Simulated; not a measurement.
## NiPS₃: single-point calculation (part 1 of 2)

- system: NiPS₃ (C2/m, 10 atoms in the cell)
- method: DFT PBE+D3(BJ), scalar-relativistic, plane waves, PAW, spin-polarised

The structure derives from a Materials Project entry. Figures and captions count atoms from 1; the log counts them from 0 in places.

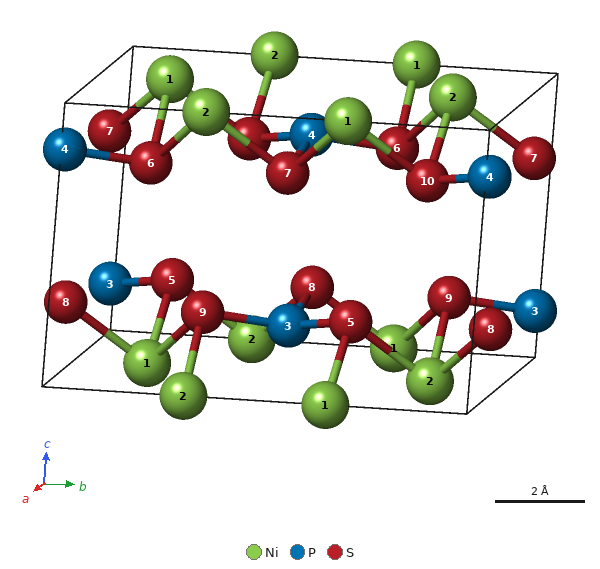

*The structure as given in the input (ball-and-stick view of the cell 2 times as large as that of the calculation, set on its symmetry axes, seen slightly off an axis; atoms are numbered from 1 in the order of the input).*

Near neighbours in the crystal (not all of them lie inside the picture): Ni has 6 S at 2.41 to 2.42 Å; P has 1 P at 2.17 Å and 3 S at 2.05 to 2.06 Å; S has 2 Ni at 2.41 to 2.42 Å and 1 P at 2.05 to 2.06 Å.

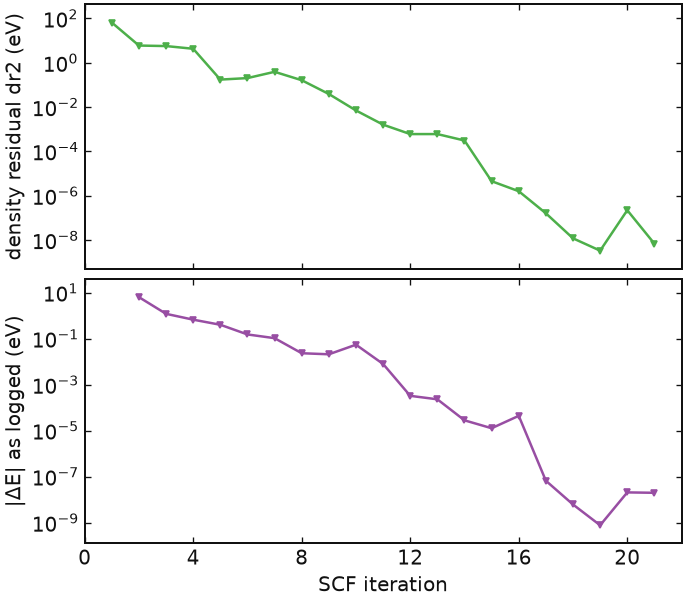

*Convergence of the self-consistent field: density residual dr2 and size of the energy change against the SCF iteration.*

The residual comes down, with one marked jump up, by a factor of about 70, at step 20.

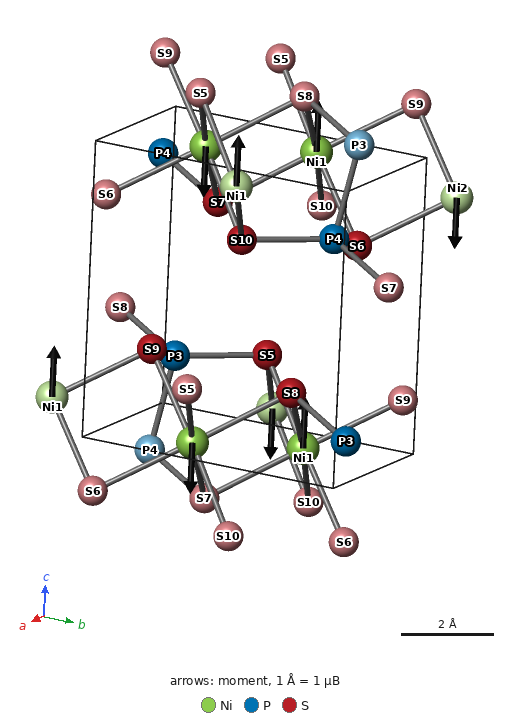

*Magnetic moments of the sites as black arrows (ball-and-stick view of the cell of the calculation, seen slightly off an axis; neighbours outside the cell are drawn fainter; atoms are numbered from 1 in the order of the input); small moments hardly show. The run is collinear, so the axis drawn is arbitrary.*

Site moments: Ni1 (1.12 μB); Ni2 (−1.12 μB). They are counted near the atoms and needn't add up to the moment of the cell.

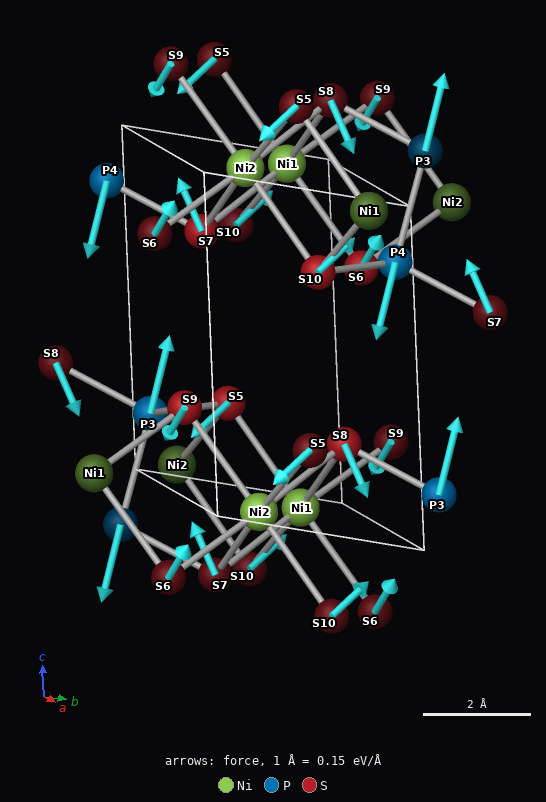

*Forces on the atoms as teal arrows (ball-and-stick view of the cell of the calculation, seen slightly off an axis; neighbours outside the cell are drawn fainter; atoms are numbered from 1 in the order of the input); the smallest are left out.*

The largest act on P3, P4 (0.23 eV/Å); all 6 S atoms (0.17 eV/Å). The geometry is not a stationary point of this energy.

The input that produced these results follows, with the program's output.

**Input file**
```yaml
crystal:
  lattice:
    - [2.884935424, -4.9936408419, -0.0047250467]
    - [2.884935424, 4.9936408419, -0.0047250467]
    - [-1.920639909, 0.0, 6.1698911394]
  atoms:
    - { symbol: Ni, position: [0.3329190175, 0.6670809825, 0.0], spin: 0.8 }
    - { symbol: Ni, position: [0.6670809825, 0.3329190175, 0.0], spin: -0.8 }
    - { symbol: P, position: [0.0599484065, 0.0599484065, 0.175884835] }
    - { symbol: P, position: [0.9400515935, 0.9400515935, 0.824115165] }
    - { symbol: S, position: [0.0825261444, 0.4309291556, 0.245556243] }
    - { symbol: S, position: [0.5690708444, 0.9174738556, 0.754443757] }
    - { symbol: S, position: [0.2652135621, 0.2652135621, 0.7543437781] }
    - { symbol: S, position: [0.7347864379, 0.7347864379, 0.2456562219] }
    - { symbol: S, position: [0.4309291556, 0.0825261444, 0.245556243] }
    - { symbol: S, position: [0.9174738556, 0.5690708444, 0.754443757] }
basis:
  ecutwfc: 420
  ecutrho_ratio: 4
kpoints:
  mp_grid: { grid: [8, 8, 6] }
hamiltonian:
  xc: pbe
  dispersion: d3bj
scf:
  occupations: { method: gaussian, width: 0.05 }
  lower_state_search: "off"
output:
  forces: true
  stress: true
  eigenvalues: true
  populations: true
magnetization:
  spin_polarized: true
```

Launch command:
```bash
dft run input.yaml --threads 8 --pin off --max-ram 22528MiB --backend cpu --events-out ev --progress --plain --runs-dir out
```

**The program's output**
```
Engine: dft, aarch64-unknown-linux-gnu
Pseudopotentials: kind: paw
Pseudopotential: Ni, paw, valence charge 18, recommended cutoff 420 eV (normal), Ni.paw
Pseudopotential: P, paw, valence charge 5, recommended cutoff 420 eV (normal), P.paw
Pseudopotential: S, paw, valence charge 6, recommended cutoff 420 eV (normal), S.paw
Functional definition: PBE
  parameter kappa = 0.804
  parameter beta = 0.06672455060314922
  exchange = pbe_x(kappa = kappa, mu = beta*pi^2/3)
  correlation = pbe_c(beta = beta)
Crystal: 10 atoms, lattice volume = 177.680 Å³
Basis set: ecut = 420 eV, 3513 PW (Γ), exchange–correlation on 80×80×90 points (8 copies of the dense FFT grid, shifted against one another)
Bands: 52, of which v1, the nominal top of the filled ones, is band 41 counted from 1 (40 counted from 0)
Symmetry: 2 space group operations
Space group: C2 (ITA 5), of the structure as read, at distance tolerance 5.6e-5 Å
Magnetic group: BNS 12.61 (UNI 68), of the structure as read, at distance tolerance 5.6e-5 Å
k-points: 114 of 384 (time reversal used)
Non-local potential: Ni, projectors of the file, l = 0: 3, l = 1: 2, l = 2: 3, l = 3: 1
Non-local potential: P, projectors of the file, l = 0: 2, l = 1: 2, l = 2: 2
Non-local potential: S, projectors of the file, l = 0: 2, l = 1: 2, l = 2: 2
PAW form: soft (Blöchl's): semilocal exchange-correlation on the pseudo side does not see the compensation charge
PAW one-centre angular grid: Ni, 590 points (default); XC on 64 Gauss nodes
PAW one-centre angular grid: P, 110 points (default); XC on 64 Gauss nodes
PAW one-centre angular grid: S, 110 points (default); XC on 64 Gauss nodes
Initial density: superposition of atomic densities (chi_scale 0.1, normalization cell, long waves kept (reshape's long-wave potential 0.09 eV rms))
Starting moments: Σ|m| = 1.6 μB on 2 of 10 sites
Starting magnetic order: antiferromagnet; an inversion exchanges its spin sublattices: spin-degenerate at every k-point
Initial wavefunctions: pseudopotential atomic-orbital guess
Functional: x = pbe(κ = 0.804, μ = 0.2195149727645171), c = pbe(β = 0.06672455060314922)
```

The PBE+D3(BJ) single point behind this (10 atoms in its input) needed 68 s of wall time on 8 threads of Arm Neoverse V1, with a peak memory of 1.7 GiB. The host was shared with other jobs. The program was a development build.
